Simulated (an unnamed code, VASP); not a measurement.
## CaF2: VASP beside the unnamed code

Wanted: the spread between two codes on one cell, functional and k mesh.

Main program and level: unnamed code; plane waves, with VASP 6.6.1 beside it; single point at LDA.

### Step 1. Starting point

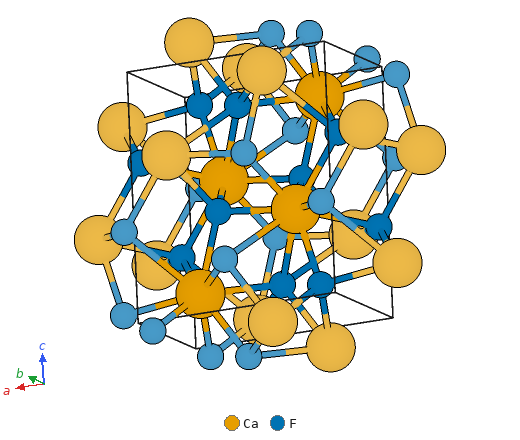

The cell as given, from a free direction (calcium orange, fluorine blue). Some periodic images of atoms are drawn too.

Coordinates:

```cif
data_structure
_symmetry_space_group_name_H-M 'P 1'
_symmetry_Int_Tables_number 1
_cell_length_a 5.9291
_cell_length_b 3.5636
_cell_length_c 6.9918
_cell_angle_alpha 90.000
_cell_angle_beta 90.000
_cell_angle_gamma 90.000
_cell_volume 147.73
loop_
_atom_site_label
_atom_site_type_symbol
_atom_site_fract_x
_atom_site_fract_y
_atom_site_fract_z
_atom_site_occupancy
Ca1 Ca 0.25093 0.75000 0.38814 1
Ca2 Ca 0.74907 0.25000 0.61186 1
Ca3 Ca 0.75093 0.75000 0.11186 1
Ca4 Ca 0.24907 0.25000 0.88814 1
F5 F 0.85651 0.25000 0.92648 1
F6 F 0.14349 0.75000 0.07352 1
F7 F 0.35651 0.25000 0.57352 1
F8 F 0.64349 0.75000 0.42648 1
F9 F 0.02142 0.75000 0.66574 1
F10 F 0.97858 0.25000 0.33426 1
F11 F 0.52142 0.75000 0.83426 1
F12 F 0.47858 0.25000 0.16574 1
```

### Step 2. The unnamed code: single point, LDA

The unnamed code runs on its default PAW (the set named soft_2) files.

A single point gives forces, pressure and levels at one fixed geometry, so differences don't come from the geometry; what else differs is listed under the comparison.

input.yaml reads:

```yaml
crystal:
  lattice:
    - [5.92909833, 0.0, 0.0]
    - [0.0, 3.56361707, 0.0]
    - [0.0, 0.0, 6.99178186]
  atoms:
    - { symbol: Ca, position: [0.25093032, 0.75, 0.38814077] }
    - { symbol: Ca, position: [0.74906968, 0.25, 0.61185923] }
    - { symbol: Ca, position: [0.75093032, 0.75, 0.11185923] }
    - { symbol: Ca, position: [0.24906968, 0.25, 0.88814077] }
    - { symbol: F, position: [0.85651074, 0.25, 0.92648095] }
    - { symbol: F, position: [0.14348926, 0.75, 0.07351905] }
    - { symbol: F, position: [0.35651074, 0.25, 0.57351905] }
    - { symbol: F, position: [0.64348926, 0.75, 0.42648095] }
    - { symbol: F, position: [0.02141577, 0.75, 0.66573719] }
    - { symbol: F, position: [0.97858423, 0.25, 0.33426281] }
    - { symbol: F, position: [0.52141577, 0.75, 0.83426281] }
    - { symbol: F, position: [0.47858423, 0.25, 0.16573719] }
hamiltonian:
  xc: lda
  pseudopotentials: { kind: paw }
kpoints:
  mp_grid: { grid: [3, 5, 3] }
scf:
  occupations: { method: gaussian, width: 0.01 }
  n_extra_bands: 7
output:
  forces: true
  stress: true
  eigenvalues: true
```

Run with:

```sh
$ dft run input.yaml --threads 4 --pin off --max-ram 9216MiB --backend cpu --events-out ev --progress --plain --runs-dir out
```

Numbers of over 12 decimals in the logs are rounded to 6 here.

The log of the run:

```text
scf.n_extra_bands = 7 over 48 filled bands (N_el = 96.0): the run solves 55 bands
Engine: dft, aarch64-unknown-linux-gnu
Pseudopotentials: kind: paw
Pseudopotential: Ca, paw, valence charge 10, recommended cutoff 420 eV (normal), Ca.paw
Pseudopotential: F, paw, valence charge 7, recommended cutoff 420 eV (normal), F.paw
Functional definition: SPW92
  exchange = slater_x
  correlation = pw_c
Crystal: 12 atoms, lattice volume = 147.730 Å³
Basis set: ecut = 420 eV, 2875 PW (Γ)
Bands: 55, of which v1, the nominal top of the filled ones, is band 48 counted from 1 (47 counted from 0)
Symmetry: 8 space group operations
Space group: Pnma (ITA 62), of the structure as read, at distance tolerance 5.3e-5 Å
k-points: 12 of 45
Non-local potential: Ca, projectors of the file, l = 0: 3, l = 1: 2, l = 2: 2
Non-local potential: F, projectors of the file, l = 0: 2, l = 1: 2, l = 2: 1
PAW form: soft (Blöchl's): semilocal exchange-correlation on the pseudo side does not see the compensation charge
PAW frozen core: Ca, regenerated for the run's functional, and the local potential with it (the file was generated under x = pbe(κ = 0.804, μ = 0.219515), c = pbe(β = 0.066725))
PAW frozen core: F, regenerated for the run's functional, and the local potential with it (the file was generated under x = pbe(κ = 0.804, μ = 0.219515), c = pbe(β = 0.066725))
PAW one-centre angular grid: Ca, 110 points (default); XC on 64 Gauss nodes
PAW one-centre angular grid: F, 110 points (default); XC on 64 Gauss nodes
Initial density: superposition of atomic densities (neutral atoms: chi_scale 0, normalization atom), corrected by the library's trained network
Initial wavefunctions: pseudopotential atomic-orbital guess
Functional: x = slater, c = lda
SCF iter   1: F=—  HF=-13466.187081 eV  |F-HF|=—  |Δ(HF+E_count)|=         —  Δρ=2.22e-2  dr2=5.23e-1  ethr=1.77e-3  ⟨swp⟩=10.9  Hψ=3111  notcnv=0
preconditioner: auto → Resta (q_TF=auto, 2.539 Å⁻¹)  ε∞=3.7  [insulator: Δε(μ)=7.197 eV  Ē_g=17.495 eV  σ=0.010 eV  W_gap=1.00  n_scr=42 (ndim 8)  ℏωp=28.7 eV  f_vac=0.011  D(μ)=0.00/eV (n_scr^D=0)  ε∞_Penn≈3.7]
SCF iter   2: F=—  HF=-13466.042903 eV  |F-HF|=—  |Δ(HF+E_count)|=   1.44e-1  Δρ=6.03e-3  dr2=1.79e-2  ethr=5.44e-4  ⟨swp⟩=2.2  Hψ=1316  notcnv=0  defer=26
SCF iter   3: F=—  HF=-13466.037916 eV  |F-HF|=—  |Δ(HF+E_count)|=   4.99e-3  Δρ=2.51e-3  dr2=5.22e-3  ethr=1.87e-5  ⟨swp⟩=2.4  Hψ=987  notcnv=0  defer=26
SCF iter   4: F=—  HF=-13466.036678 eV  |F-HF|=—  |Δ(HF+E_count)|=   1.24e-3  Δρ=8.60e-4  dr2=6.56e-4  ethr=5.44e-6  ⟨swp⟩=3.1  Hψ=1269  notcnv=0  defer=26
SCF iter   5: F=—  HF=-13466.036523 eV  |F-HF|=—  |Δ(HF+E_count)|=   1.55e-4  Δρ=1.81e-4  dr2=3.15e-5  ethr=6.83e-7  ⟨swp⟩=2.0  Hψ=1215  notcnv=0  defer=26
SCF iter   6: F=—  HF=-13466.036518 eV  |F-HF|=—  |Δ(HF+E_count)|=   4.80e-6  Δρ=3.33e-5  dr2=1.23e-6  ethr=3.28e-8  ⟨swp⟩=2.0  Hψ=815  notcnv=0  defer=26
SCF iter   7: F=-13466.036519 eV  HF=-13466.036519 eV  |F-HF|=6.00e-9  |Δ(HF+E_count)|=   8.94e-7  Δρ=4.11e-6  dr2=2.06e-8  ethr=1.04e-10  ⟨swp⟩=11.9  Hψ=2665  notcnv=0
SCF 1 converged in 7 iterations: F = -13466.036519 eV  dr2 = 2.06e-8
  greatest PAW one-centre occupation: 0.996 electrons in one spin orbital (limit 2), on the Ca atom at site 3 (counted from 0), in its partial waves of l = 0
SCF converged after 7 iterations
Free energy (F): -13466.036519 eV
Harris-Foulkes:  -13466.036519 eV  (|F-HF|=6.00e-9)
Internal energy: -13466.036519 eV  (E = F + TS)
E sigma→0 (E₀):  -13466.036519 eV
Fermi energy:    7.722623 eV
--- Per-component energies (eV) ---
  E_band       = -669.997828
  E_kinetic    = 2756.887681
  E_local      = -6467.569000  (includes V_loc(G=0)·N_el)
  E_nonlocal   = 872.198953
  E_hartree    = 2232.194511
  E_xc         = -1171.292494
  E_vxc        = -1496.261483  (∫ρ·V_xc dr)
  E_paw        = -4764.854754  (= ΣΔE_a)
  E_vpaw       = -799.661910  (= ΣTr[D̂ρ^β])
  E_aug_tail   = 0.016102  (compensation charges beyond the density's cutoff)
  E_ewald      = -6925.656195
  E_core_change = 2.038677  (= ΣΔE_core)
  E_smearing   = -0.000000  (= −TS)
  E_closure    = 0.000000  (closes the sum)
  Σ components = -13466.036519   (vs F -13466.036519, Δ=0.00e0)
--- Forces (eV/Å), atoms counted from 1 ---
  atom   1  Ca    -0.01244732     0.00000000     0.10477637
  atom   2  Ca     0.01244732     0.00000000    -0.10477637
  atom   3  Ca    -0.01244732     0.00000000    -0.10477637
  atom   4  Ca     0.01244732     0.00000000     0.10477637
  atom   5  F      0.02573055     0.00000000     0.00589168
  atom   6  F     -0.02573055     0.00000000    -0.00589168
  atom   7  F      0.02573055     0.00000000    -0.00589168
  atom   8  F     -0.02573055     0.00000000     0.00589168
  atom   9  F     -0.03264541     0.00000000    -0.13481471
  atom  10  F      0.03264541    -0.00000000     0.13481471
  atom  11  F     -0.03264541    -0.00000000     0.13481471
  atom  12  F      0.03264541     0.00000000    -0.13481471
  max |Σ_I F_I| component: 2.78e-17 eV/Å
--- Stress (GPa, compression-positive) ---
       -6.307014       0.000000       0.000000
        0.000000      -6.488228       0.000000
        0.000000       0.000000      -6.828661
  P = ⅓ Tr σ = -6.5413 GPa (-65.413 kbar)
--- Band table (eV; the first three rows and the last of 12) ---
  k-point 0: bands = [... 44 lower, 3.7018, 3.9035, 3.9141, 3.9845, 11.4608, 11.8092, 12.3437, 12.4609, ... 3 higher]
  k-point 1: bands = [... 44 lower, 3.6593, 3.7592, 3.8216, 3.8799, 11.9763, 12.1014, 12.3912, 12.4647, ... 3 higher]
  k-point 2: bands = [... 44 lower, 3.6014, 3.6168, 3.7670, 3.8748, 12.1121, 12.2187, 12.4659, 12.6283, ... 3 higher]
  k-point 11: bands = [... 44 lower, 3.6942, 3.7178, 3.7865, 3.8077, 12.7562, 12.8556, 12.9804, 13.1260, ... 3 higher]
```

Wall time 2.6 s (4 threads of Arm Neoverse N1, shared host); peak memory 0.47 GiB.

The column dr2 measures how far the density is from self-consistency, as an energy; F and HF (Harris–Foulkes) agree once it is small.

The run ends at a pressure of -6.54 GPa, with forces up to 0.14 eV/Å.

### Step 3. VASP: single point, LDA

The same cell, functional (in two slightly different forms), mesh and smearing now go to VASP, with its own data sets and cutoff.

Lines of VASP's logs that name or quote its potential files are left out.

INCAR reads:

```
SYSTEM = CaF2
PREC = Accurate
ENCUT = 520
EDIFF = 1E-07
NELM = 100
ISMEAR = 0
SIGMA = 0.01
LREAL = .FALSE.
ALGO = Normal
GGA = CA
NBANDS = 60
LORBIT = 11
LWAVE = .FALSE.
LCHARG = .FALSE.
KPAR = 4
```

POSCAR reads:

```
CaF2
1.0
    5.9290983300      0.0000000000      0.0000000000
    0.0000000000      3.5636170700      0.0000000000
    0.0000000000      0.0000000000      6.9917818600
Ca F
4 8
Direct
    0.2509303200      0.7500000000      0.3881407700
    0.7490696800      0.2500000000      0.6118592300
    0.7509303200      0.7500000000      0.1118592300
    0.2490696800      0.2500000000      0.8881407700
    0.8565107400      0.2500000000      0.9264809500
    0.1434892600      0.7500000000      0.0735190500
    0.3565107400      0.2500000000      0.5735190500
    0.6434892600      0.7500000000      0.4264809500
    0.0214157700      0.7500000000      0.6657371900
    0.9785842300      0.2500000000      0.3342628100
    0.5214157700      0.7500000000      0.8342628100
    0.4785842300      0.2500000000      0.1657371900
```

KPOINTS reads:

```
Automatic mesh
0
Gamma
3 5 3
0 0 0
```

The projector-augmented-wave data sets are Ca_sv and F (PBE family, release 64).

Run with:

```sh
$ mpirun -np 4 vasp_std
```

The log of the run:

```text
[banner, memory and clock lines left out]
running    4 mpi-ranks, on    1 nodes
 distrk:  each k-point on    1 cores,    4 groups
 distr:  one band on    1 cores,    1 groups

 POSCAR found type information on POSCAR CaF
 POSCAR found :  2 types and      12 ions
|                                                                             |
|               ----> ADVICE to this user running VASP <----                  |
|                                                                             |
|     You enforced a specific xc type in the INCAR file but a different       |
|     [... a line on the potential file left out ...]
|     I HOPE YOU KNOW WHAT YOU ARE DOING!                                     |
|                                                                             |

 LDA part: xc-table for (Slater(with rela. corr.)+CA(PZ))
 , standard interpolation
 POSCAR, INCAR and KPOINTS ok, starting setup
 FFT: planning ... GRIDC
 FFT: planning ... GRID_SOFT
 FFT: planning ... GRID
 WAVECAR not read
 entering main loop
       N       E                     dE             d eps       ncg     rms          rms(c)
DAV:   1     0.110749956774E+04    0.11075E+04   -0.51944E+04  1440   0.166E+03
DAV:   2     0.152732849435E+02   -0.10922E+04   -0.10614E+04  1724   0.489E+02
DAV:   3    -0.747262456348E+02   -0.90000E+02   -0.89643E+02  1728   0.149E+02
DAV:   4    -0.795695088878E+02   -0.48433E+01   -0.48356E+01  2360   0.262E+01
DAV:   5    -0.797138924149E+02   -0.14438E+00   -0.14434E+00  2080   0.422E+00    0.140E+01
DAV:   6    -0.761159696196E+02    0.35979E+01   -0.17878E+01  1772   0.178E+01    0.614E+00
DAV:   7    -0.760757731196E+02    0.40196E-01   -0.12224E+00  2096   0.469E+00    0.310E+00
DAV:   8    -0.760274130533E+02    0.48360E-01   -0.10880E-01  1816   0.196E+00    0.573E-01
DAV:   9    -0.760245330746E+02    0.28800E-02   -0.23429E-02  2384   0.697E-01    0.163E-01
DAV:  10    -0.760251313895E+02   -0.59831E-03   -0.28383E-03  1968   0.257E-01    0.469E-02
DAV:  11    -0.760251200268E+02    0.11363E-04   -0.16406E-04  2104   0.735E-02    0.359E-02
DAV:  12    -0.760251092518E+02    0.10775E-04   -0.72198E-05  1968   0.452E-02    0.991E-03
DAV:  13    -0.760251086463E+02    0.60544E-06   -0.61212E-06  2032   0.161E-02    0.660E-03
DAV:  14    -0.760251079028E+02    0.74353E-06   -0.32130E-06  1968   0.866E-03    0.247E-03
DAV:  15    -0.760251078453E+02    0.57500E-07   -0.83416E-07  1784   0.495E-03
   1 F= -.76025108E+02 E0= -.76025108E+02  d E =-.192219E-16
```

OUTCAR, selected parts (step 3):

```text
ion  position               nearest neighbor table
   1  0.251  0.750  0.388-   6 2.29   7 2.29   7 2.29   8 2.34   9 2.37  10 2.43  10 2.43
   2  0.749  0.250  0.612-   5 2.29   8 2.29   8 2.29   7 2.34  10 2.37   9 2.43   9 2.43
   3  0.751  0.750  0.112-   8 2.29   5 2.29   5 2.29   6 2.34  11 2.37  12 2.43  12 2.43
   4  0.249  0.250  0.888-   7 2.29   6 2.29   6 2.29   5 2.34  12 2.37  11 2.43  11 2.43
   5  0.857  0.250  0.926-   2 2.29   3 2.29   3 2.29   4 2.34
   6  0.143  0.750  0.074-   1 2.29   4 2.29   4 2.29   3 2.34
   7  0.357  0.250  0.574-   4 2.29   1 2.29   1 2.29   2 2.34
   8  0.643  0.750  0.426-   3 2.29   2 2.29   2 2.29   1 2.34
   9  0.021  0.750  0.666-   1 2.37   2 2.43   2 2.43
  10  0.979  0.250  0.334-   2 2.37   1 2.43   1 2.43
  11  0.521  0.750  0.834-   3 2.37   4 2.43   4 2.43
  12  0.479  0.250  0.166-   4 2.37   3 2.43   3 2.43

  LATTYP: Found a simple orthorhombic cell.
 ALAT       =     3.5636170700
 B/A-ratio  =     1.6637866004
 C/A-ratio  =     1.9619902258

 Subroutine GETGRP returns: Found  8 space group operations
 (whereof  2 operations were pure point group operations)

The static configuration has the point symmetry S_2 .
 The point group associated with its full space group is D_2h.

 Found     12 irreducible k-points:

   k-points           NKPTS =     12   k-points in BZ     NKDIM =     12   number of bands    NBANDS=     60

   dimension x,y,z NGX =    48 NGY =   28 NGZ =   54
   dimension x,y,z NGXF=    96 NGYF=   56 NGZF=  108

   ENCUT  =  520.0 eV  38.22 Ry    6.18 a.u.  11.02  6.63 13.00*2*pi/ulx,y,z

   NELECT =      96.0000    total number of electrons

 k-points in reciprocal lattice and weights: Automatic mesh
   0.00000000  0.00000000  0.00000000       0.022
   0.33333333  0.00000000  0.00000000       0.044
   0.00000000  0.20000000  0.00000000       0.044
   0.33333333  0.20000000  0.00000000       0.089
   0.00000000  0.40000000  0.00000000       0.044
   0.33333333  0.40000000  0.00000000       0.089
   0.00000000  0.00000000  0.33333333       0.044
   0.33333333  0.00000000  0.33333333       0.089
   0.00000000  0.20000000  0.33333333       0.089
   0.33333333  0.20000000  0.33333333       0.178
   0.00000000  0.40000000  0.33333333       0.089
   0.33333333  0.40000000  0.33333333       0.178

 average (electrostatic) potential at core
       1 -45.0072       2 -45.0072       3 -45.0072       4 -45.0072       5 -76.2915
       6 -76.2915       7 -76.2915       8 -76.2915       9 -75.9554      10 -75.9554
      11 -75.9554      12 -75.9554

 E-fermi :  -0.6977

 k-point     1 :       0.0000    0.0000    0.0000
  band No.  band energies     occupation
    ...
     44      -1.1323      2.00000
     45      -1.0359      2.00000
     46      -0.8325      2.00000
     47      -0.8222      2.00000
     48      -0.7521      2.00000
     49       6.7165      0.00000
     50       7.0514      0.00000
     51       7.5876      0.00000
     52       7.7053      0.00000
     53       8.2623      0.00000
    ...

 k-point     2 :       0.3333    0.0000    0.0000
  band No.  band energies     occupation
    ...
     44      -1.1644      2.00000
     45      -1.0568      2.00000
     46      -0.9725      2.00000
     47      -0.9333      2.00000
     48      -0.8096      2.00000
     49       7.3379      0.00000
     50       7.5858      0.00000
     51       7.6850      0.00000
     52       7.9512      0.00000
     53       8.1131      0.00000
    ...

 k-point     3 :       0.0000    0.2000    0.0000
  band No.  band energies     occupation
    ...
     44      -1.1594      2.00000
     45      -1.1345      2.00000
     46      -1.1216      2.00000
     47      -0.9698      2.00000
     48      -0.8623      2.00000
     49       7.3555      0.00000
     50       7.4727      0.00000
     51       7.7096      0.00000
     52       7.8728      0.00000
     53       8.2315      0.00000
    ...

  Total       -5.5744288     -5.6943200     -5.9325331     -0.0000000      0.0000000      0.0000000
  in kB      -60.4565558    -61.7568162    -64.3403177     -0.0000000      0.0000000      0.0000000
  external PRESSURE =     -62.1845632 kB  Pullay stress =       0.0000000 kB

  energy-cutoff  :      520.00
  volume of cell :      147.73
      direct lattice vectors                 reciprocal lattice vectors
     5.929098330  0.000000000  0.000000000     0.168659709  0.000000000  0.000000000
     0.000000000  3.563617070  0.000000000     0.000000000  0.280613764  0.000000000
     0.000000000  0.000000000  6.991781860     0.000000000  0.000000000  0.143025057

 POSITION                                       TOTAL-FORCE (eV/Angst)
 -----------------------------------------------------------------------------------
      1.48779      2.67271      2.71380        -0.012144     -0.000000      0.084090
      4.44131      0.89090      4.27799         0.012144     -0.000000     -0.084090
      4.45234      2.67271      0.78210        -0.012144      0.000000     -0.084090
      1.47676      0.89090      6.20969         0.012144     -0.000000      0.084090
      5.07834      0.89090      6.47775         0.027247     -0.000000      0.002396
      0.85076      2.67271      0.51403        -0.027247     -0.000000     -0.002396
      2.11379      0.89090      4.00992         0.027247     -0.000000     -0.002396
      3.81531      2.67271      2.98186        -0.027247     -0.000000      0.002396
      0.12698      2.67271      4.65469        -0.026765     -0.000000     -0.114832
      5.80212      0.89090      2.33709         0.026765     -0.000000      0.114832
      3.09153      2.67271      5.83298        -0.026765     -0.000000      0.114832
      2.83757      0.89090      1.15880         0.026765     -0.000000     -0.114832
 -----------------------------------------------------------------------------------
    total drift:                                0.000000     -0.000000      0.000000

  FREE ENERGIE OF THE ION-ELECTRON SYSTEM (eV)
  ---------------------------------------------------
  free  energy   TOTEN  =       -76.0251078453 eV

  energy  without entropy=      -76.0251078453  energy(sigma->0) =      -76.02510785

 total charge
# of ion       s       p       d       tot
------------------------------------------
    1        2.021   5.860   0.234   8.115
    2        2.021   5.860   0.234   8.115
    3        2.021   5.860   0.234   8.115
    4        2.021   5.860   0.234   8.115
    5        1.725   4.373   0.000   6.099
    6        1.725   4.373   0.000   6.099
    7        1.725   4.373   0.000   6.099
    8        1.725   4.373   0.000   6.099
    9        1.723   4.340   0.000   6.063
   10        1.723   4.340   0.000   6.063
   11        1.723   4.340   0.000   6.063
   12        1.723   4.340   0.000   6.063
--------------------------------------------------
tot         21.876  58.293   0.936  81.105

[... 3 further parts left out ...]
```

The run ends at a pressure of -6.22 GPa, with forces up to 0.12 eV/Å.

### Step 4. Side by side

Known differences besides the PAW data sets themselves: the two LDA forms differ slightly; the cutoff is 420 eV in the unnamed code and 520 eV in VASP; the unnamed code makes its cores anew for this functional, VASP keeps those of its PBE data sets. Total energies have different zeros and are not compared.

Both answers:

```csv
quantity,unnamed code,VASP,difference
pressure (GPa),-6.54,-6.22,-0.32
gap on the k mesh (eV),7.476,7.469,+0.008
```

Forces on 10 of the 12 atoms, picked by the larger force of the two programs (eV/Å; atoms numbered as in POSCAR):

```csv
atom,"unnamed code x, y, z","VASP x, y, z"
Ca1,"-0.012, 0.000, 0.105","-0.012, 0.000, 0.084"
Ca2,"0.012, 0.000, -0.105","0.012, 0.000, -0.084"
Ca3,"-0.012, 0.000, -0.105","-0.012, 0.000, -0.084"
Ca4,"0.012, 0.000, 0.105","0.012, 0.000, 0.084"
F7,"0.026, 0.000, -0.006","0.027, 0.000, -0.002"
F8,"-0.026, 0.000, 0.006","-0.027, 0.000, 0.002"
F9,"-0.033, 0.000, -0.135","-0.027, 0.000, -0.115"
F10,"0.033, 0.000, 0.135","0.027, 0.000, 0.115"
F11,"-0.033, 0.000, 0.135","-0.027, 0.000, 0.115"
F12,"0.033, 0.000, -0.135","0.027, 0.000, -0.115"
```

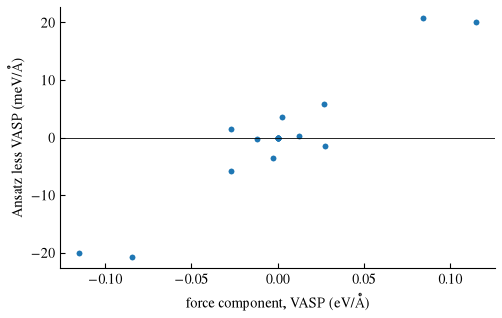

Difference of the force components against their size.

The forces differ by 9.9 meV/Å r.m.s., which is 20.0 % of the r.m.s. force of 0.05 eV/Å (both taken over all components). The unnamed code's pressure holds a Pulay correction of 0.90 GPa; VASP's holds none.

### Step 5. What came out

| Item | Value |
| --- | --- |
| r.m.s. force difference (single point, LDA) | 9.9 meV/Å |

The r.m.s. force difference is 9.9 meV/Å (single point, LDA), within the 12 meV/Å picked in this series as the mark of a large difference. Differences of this kind measure data sets and numerical settings, not the functional's error against experiment.

[Lines on the potential files, build, host, timing and source positions are cut from VASP's logs without a mark.]

[Logs are printed without paths, hosts, clocks, repeated set-up lines and the standing remarks that a program may print on its own settings, such as how far it seeks lower states.]

[Hosts, paths, dates, database ids (printed as entryN), source tags and the programs' standing remarks are cut or masked in the printed files.]
